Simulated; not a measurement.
# AlFH2OZn: single points with varied inputs

How do the results and run time of AlFH2OZn respond when the settings are drawn wide?

Program: an electronic-structure code, Gaussian basis. Level of theory: the settings change from run to run. These are calculated values, not measurements.

### Step 1. The molecule

The structure was relaxed beforehand with PBE0-D4 in a triple-zeta def2 set.

SMILES `[OH][Al]([F])[ZnH]`, 6 atoms, charge 0, spin multiplicity 1.

Atoms are counted from 1 here; the program's logs count them from 0.

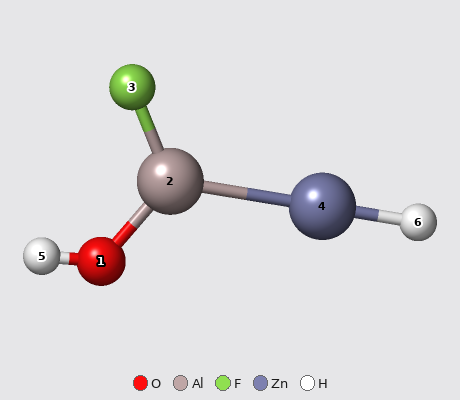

The geometry (oxygen red, aluminium light grey, fluorine green, zinc blue, hydrogen white); atoms are numbered from 1 in the order of the file.

Coordinates:

```mol
AlFH2OZn
  3D, bonds by distance, orders not assigned

  6  5  0  0  0  0  0  0  0  0999 V2000
    1.3579   -0.2720   -1.1556 O   0  0
    0.3423   -0.4034    0.1936 Al  0  0
    0.7445   -1.5199    1.3535 F   0  0
   -1.6640    1.0396    0.3916 Zn  0  0
    2.1463   -0.7956   -1.2956 H   0  0
   -2.9270    1.9512    0.5125 H   0  0
  1  2  8  0
  2  3  8  0
  2  4  8  0
  1  5  8  0
  4  6  8  0
M  END
```

### Step 2. B97M-V/6-31G*

This run has high accuracy.

Input file in.yaml:

```yaml
crystal:
  periodic: [false, false, false]
  atoms:
    - {symbol: O, position_ang: [1.357867, -0.271984, -1.155614]}
    - {symbol: Al, position_ang: [0.342281, -0.403360, 0.193583]}
    - {symbol: F, position_ang: [0.744512, -1.519867, 1.353549]}
    - {symbol: Zn, position_ang: [-1.663954, 1.039649, 0.391591]}
    - {symbol: H, position_ang: [2.146283, -0.795602, -1.295587]}
    - {symbol: H, position_ang: [-2.926990, 1.951164, 0.512477]}
basis:
  gaussian: {orbitals: "6-31G*"}
hamiltonian: {xc: {name: B97M-V}}
accuracy: high
output: {forces: true}
```

Run with:

```sh
> dft run in.yaml --threads 2 --pin off --events-out ev --progress --plain --max-ram 4352MiB
```

What it wrote, cut to the lines that bear on the results:

```text
Functional definition: B97M-V
  name "B97M-V"
  cite "Mardirossian & Head-Gordon, J. Chem. Phys. 142, 074111 (2015) doi:10.1063/1.4907719"
  cite "Becke, J. Chem. Phys. 107, 8554 (1997) doi:10.1063/1.475007"
  cite "Vydrov & Van Voorhis, J. Chem. Phys. 133, 244103 (2010) doi:10.1063/1.3521275"
  # Of w^i u^j: cxij and so on, Table III.
[...]
  gx(w, u) = cx00 + cx01*u + cx02*u^2 + (cx10 + cx11*u)*w
  gss(w, u) = css00 + css02*u^2 + css10*w + (css32*w^3 + css42*w^4)*u^2
  gos(w, u) = cos00 + cos01*u + cos03*u^3 + cos10*w + cos32*w^3*u^2
[...]
      + integral(e_c_pw_mod_opposite_spin*gos(b97_w_opposite, b97_u_opposite)) + vv10(b, c)
1669 factors; integrals over basis functions are off by at most 7.8e-9 eV
[...]
mean field -59793.58921202 eV, -2197.3738739914 hartree, gradient 3.9e-8 eV, S^2 0.000000; 0 other end points of the search recorded, 0 dependent functions left out
[...]
reference -59793.58921886 eV, -2197.3738742427 hartree; 31, 31 occupied and 58, 58 virtual orbitals, 1669 factors
Total energy: -59793.58921886 eV, -2197.3738742427 hartree
Atom 0 at     1.357867    -0.271984    -1.155614 Å, force    -0.017197     0.189203    -0.254732 eV/Å
Atom 1 at     0.342281    -0.403360     0.193583 Å, force    -0.678022     0.336128     0.287143 eV/Å
Atom 2 at     0.744512    -1.519867     1.353549 Å, force     0.035374    -0.040946     0.018786 eV/Å
Atom 3 at    -1.663954     1.039649     0.391591 Å, force     0.531078    -0.361054    -0.082863 eV/Å
Atom 4 at     2.146283    -0.795602    -1.295587 Å, force     0.145185    -0.132903     0.026882 eV/Å
Atom 5 at    -2.926990     1.951164     0.512477 Å, force    -0.016418     0.009572     0.004784 eV/Å
Dipole moment:     0.084088     0.000609    -0.097014 e Å
```

Run time: 44 s. Hardware: 2 threads of Arm Neoverse V1, shared host; peak memory 0.49 GiB.

Largest force 0.809 eV/Å, dipole 0.62 D.

### Step 3. r2SCANh/6-31G

This run has coordinates scaled by 0.92.

Input file in.yaml:

```yaml
crystal:
  periodic: [false, false, false]
  atoms:
    - {symbol: O, position_ang: [1.249238, -0.250225, -1.063164]}
    - {symbol: Al, position_ang: [0.314899, -0.371092, 0.178096]}
    - {symbol: F, position_ang: [0.684951, -1.398278, 1.245265]}
    - {symbol: Zn, position_ang: [-1.530838, 0.956477, 0.360264]}
    - {symbol: H, position_ang: [1.974581, -0.731954, -1.191940]}
    - {symbol: H, position_ang: [-2.692831, 1.795071, 0.471478]}
basis:
  gaussian: {orbitals: 6-31G}
hamiltonian: {xc: {name: r2SCANh}}
output: {forces: true}
```

Same command.

What it wrote, cut to the lines that bear on the results:

```text
Functional definition: r2SCANh
  name "r2SCANh"
  cite "Bursch, Neugebauer, Ehlert & Grimme, J. Chem. Phys. 156, 134105 (2022) doi:10.1063/5.0086040"
  cite "Furness, Kaplan, Ning, Perdew & Sun, J. Phys. Chem. Lett. 11, 8208 (2020) doi:10.1021/acs.jpclett.0c02405"
  cite "Furness, Kaplan, Ning, Perdew & Sun, J. Phys. Chem. Lett. 11, 9248 (2020) doi:10.1021/acs.jpclett.0c03077"
  parent r2scan
[...]
647 factors; integrals over basis functions are off by at most 3.7e-4 eV
[...]
mean field -59798.98789337 eV, -2197.5722718716 hartree, gradient 2.4e-5 eV, S^2 0.000000; 0 other end points of the search recorded, 0 dependent functions left out
[...]
reference -59798.98790943 eV, -2197.5722724616 hartree; 31, 31 occupied and 33, 33 virtual orbitals, 647 factors
Total energy: -59798.98790943 eV, -2197.5722724616 hartree
Atom 0 at     1.249238    -0.250225    -1.063164 Å, force    -0.265222     2.705235    -3.621273 eV/Å
Atom 1 at     0.314899    -0.371092     0.178096 Å, force    -5.621043     4.478709    -0.081145 eV/Å
Atom 2 at     0.684951    -1.398278     1.245265 Å, force     2.025133    -5.393954     5.510180 eV/Å
Atom 3 at    -1.530838     0.956477     0.360264 Å, force     0.157878    -0.138273     0.019326 eV/Å
Atom 4 at     1.974581    -0.731954    -1.191940 Å, force     5.167335    -2.719599    -1.950785 eV/Å
Atom 5 at    -2.692831     1.795071     0.471478 Å, force    -1.464083     1.067881     0.123696 eV/Å
Dipole moment:     0.102358    -0.012276    -0.099139 e Å
```

Wall time 3.4 s (2 threads of Arm Neoverse V1, shared host).

Largest force 7.972 eV/Å, dipole 0.69 D.

### Step 4. rPW86-PBE/cc-pVTZ-DK

This run has high accuracy.

Input file in.yaml:

```yaml
crystal:
  periodic: [false, false, false]
  atoms:
    - {symbol: O, position_ang: [1.357867, -0.271984, -1.155614]}
    - {symbol: Al, position_ang: [0.342281, -0.403360, 0.193583]}
    - {symbol: F, position_ang: [0.744512, -1.519867, 1.353549]}
    - {symbol: Zn, position_ang: [-1.663954, 1.039649, 0.391591]}
    - {symbol: H, position_ang: [2.146283, -0.795602, -1.295587]}
    - {symbol: H, position_ang: [-2.926990, 1.951164, 0.512477]}
basis:
  gaussian: {orbitals: cc-pVTZ-DK}
hamiltonian: {xc: {name: rPW86-PBE}}
accuracy: high
output: {forces: true}
```

Launched as before.

What it wrote, cut to the lines that bear on the results:

```text
Functional definition: rPW86-PBE
  name "rPW86-PBE"
  cite "Murray, Lee & Langreth, J. Chem. Theory Comput. 5, 2754 (2009) doi:10.1021/ct900365q"
  cite "Perdew, Burke & Ernzerhof, Phys. Rev. Lett. 77, 3865 (1996) doi:10.1103/PhysRevLett.77.3865"
  parent pbe
[...]
3081 factors; integrals over basis functions are off by at most 1.2e-8 eV
[...]
mean field -60323.86627699 eV, -2216.8611966941 hartree, gradient 9.9e-8 eV, S^2 0.000000; 0 other end points of the search recorded, 0 dependent functions left out
[...]
reference -60323.86629173 eV, -2216.8611972361 hartree; 31, 31 occupied and 159, 159 virtual orbitals, 3081 factors
Total energy: -60323.86629173 eV, -2216.8611972361 hartree
Relativity: scalar
Atom 0 at     1.357867    -0.271984    -1.155614 Å, force     0.018492     0.351713    -0.531150 eV/Å
Atom 1 at     0.342281    -0.403360     0.193583 Å, force    -0.697140     0.583704    -0.050471 eV/Å
Atom 2 at     0.744512    -1.519867     1.353549 Å, force     0.185619    -0.611711     0.674976 eV/Å
Atom 3 at    -1.663954     1.039649     0.391591 Å, force    -0.022530     0.024518    -0.009533 eV/Å
Atom 4 at     2.146283    -0.795602    -1.295587 Å, force     0.389988    -0.255265    -0.074911 eV/Å
Atom 5 at    -2.926990     1.951164     0.512477 Å, force     0.125571    -0.092958    -0.008911 eV/Å
Dipole moment:     0.052247     0.036605    -0.112842 e Å
```

Wall time 28 s (2 threads of Arm Neoverse V1, shared host); peak memory 0.88 GiB.

Largest force 0.930 eV/Å, dipole 0.62 D.

### Step 5. r2SCANh/6-31G

Set apart from the defaults: atoms shaken by 0.15 Å, a grid of angular degree 23.

Input file in.yaml:

```yaml
crystal:
  periodic: [false, false, false]
  atoms:
    - {symbol: O, position_ang: [1.339571, -0.289762, -1.306273]}
    - {symbol: Al, position_ang: [0.415715, -0.483094, 0.226199]}
    - {symbol: F, position_ang: [0.733633, -1.425308, 1.489970]}
    - {symbol: Zn, position_ang: [-1.678595, 0.930275, 0.531622]}
    - {symbol: H, position_ang: [2.271879, -1.017195, -1.542810]}
    - {symbol: H, position_ang: [-2.786110, 2.004023, 0.369466]}
basis:
  gaussian: {orbitals: 6-31G, final_grid: {core_spheres: 8, valence_spheres: 7, degree: 23}}
hamiltonian: {xc: {name: r2SCANh}}
output: {forces: true}
```

The command is unchanged.

What it wrote, cut to the lines that bear on the results:

```text
Functional definition: r2SCANh
  name "r2SCANh"
  cite "Bursch, Neugebauer, Ehlert & Grimme, J. Chem. Phys. 156, 134105 (2022) doi:10.1063/5.0086040"
  cite "Furness, Kaplan, Ning, Perdew & Sun, J. Phys. Chem. Lett. 11, 8208 (2020) doi:10.1021/acs.jpclett.0c02405"
  cite "Furness, Kaplan, Ning, Perdew & Sun, J. Phys. Chem. Lett. 11, 9248 (2020) doi:10.1021/acs.jpclett.0c03077"
  parent r2scan
[...]
644 factors; integrals over basis functions are off by at most 3.4e-4 eV
[...]
mean field -59799.36928782 eV, -2197.5862878591 hartree, gradient 4.9e-5 eV, S^2 0.000000; 0 other end points of the search recorded, 0 dependent functions left out
[...]
reference -59799.36930346 eV, -2197.5862884338 hartree; 31, 31 occupied and 33, 33 virtual orbitals, 644 factors
Total energy: -59799.36930346 eV, -2197.5862884338 hartree
Atom 0 at     1.339571    -0.289762    -1.306273 Å, force     3.798371    -3.671515     0.023327 eV/Å
Atom 1 at     0.415715    -0.483094     0.226199 Å, force    -1.439809     2.891592    -3.223821 eV/Å
Atom 2 at     0.733633    -1.425308     1.489970 Å, force     1.263417    -2.354569     2.502320 eV/Å
Atom 3 at    -1.678595     0.930275     0.531622 Å, force     0.509775     0.019191    -0.525577 eV/Å
Atom 4 at     2.271879    -1.017195    -1.542810 Å, force    -4.116249     3.277928     1.030323 eV/Å
Atom 5 at    -2.786110     2.004023     0.369466 Å, force    -0.015504    -0.162627     0.193428 eV/Å
Dipole moment:     0.035104    -0.141036     0.011541 e Å
```

Wall time 1.7 s (2 threads of Arm Neoverse V1, shared host).

Largest force 5.362 eV/Å, dipole 0.70 D.

### Step 6. PBE-QIDH/cc-pVDZ

Options: high accuracy.

Input file in.yaml:

```yaml
crystal:
  periodic: [false, false, false]
  atoms:
    - {symbol: O, position_ang: [1.357867, -0.271984, -1.155614]}
    - {symbol: Al, position_ang: [0.342281, -0.403360, 0.193583]}
    - {symbol: F, position_ang: [0.744512, -1.519867, 1.353549]}
    - {symbol: Zn, position_ang: [-1.663954, 1.039649, 0.391591]}
    - {symbol: H, position_ang: [2.146283, -0.795602, -1.295587]}
    - {symbol: H, position_ang: [-2.926990, 1.951164, 0.512477]}
basis:
  gaussian: {orbitals: cc-pVDZ}
hamiltonian: {xc: {name: PBE-QIDH}}
accuracy: high
output: {forces: true}
```

Launched as before.

What it wrote, cut to the lines that bear on the results:

```text
Functional definition: PBE-QIDH
  name "PBE-QIDH"
  cite "Brémond, Sancho-García, Pérez-Jiménez & Adamo, J. Chem. Phys. 141, 031101 (2014) doi:10.1063/1.4890314"
  cite "Perdew, Burke & Ernzerhof, Phys. Rev. Lett. 77, 3865 (1996) doi:10.1103/PhysRevLett.77.3865"
[...]
2093 factors; integrals over basis functions are off by at most 4.2e-9 eV
[...]
mean field -59782.46347601 eV, -2196.9650107341 hartree, gradient 5.6e-8 eV, S^2 0.000000; 0 other end points of the search recorded, 0 dependent functions left out
12 core orbitals not correlated, not the lowest: weight in the atoms' cores, before any rotation towards them, 1.000 or more for the frozen orbitals, at most 0.000 for the correlated occupied ones
reference -59782.46347744 eV, -2196.9650107869 hartree; 19, 19 occupied and 68, 68 virtual orbitals, 2093 factors
second order -32.59683798 eV of doubles, -0.00000000 eV of singles
[...]
Total energy: -59793.32909010 eV, -2197.3643146871 hartree
Atom 0 at     1.357867    -0.271984    -1.155614 Å, force     0.476301     0.066254    -0.639460 eV/Å
Atom 1 at     0.342281    -0.403360     0.193583 Å, force    -0.853667     0.768255    -0.139300 eV/Å
Atom 2 at     0.744512    -1.519867     1.353549 Å, force     0.289628    -0.772399     0.789228 eV/Å
Atom 3 at    -1.663954     1.039649     0.391591 Å, force    -0.095987     0.068064     0.011154 eV/Å
Atom 4 at     2.146283    -0.795602    -1.295587 Å, force     0.029422    -0.018364    -0.007217 eV/Å
Atom 5 at    -2.926990     1.951164     0.512477 Å, force     0.154303    -0.111810    -0.014405 eV/Å
Dipole moment:     0.058063     0.042462    -0.128022 e Å
```

Wall time 24 s (2 threads of Arm Neoverse V1, shared host); peak memory 0.52 GiB.

Largest force 1.157 eV/Å, dipole 0.71 D.

[end of part 1 of 2]
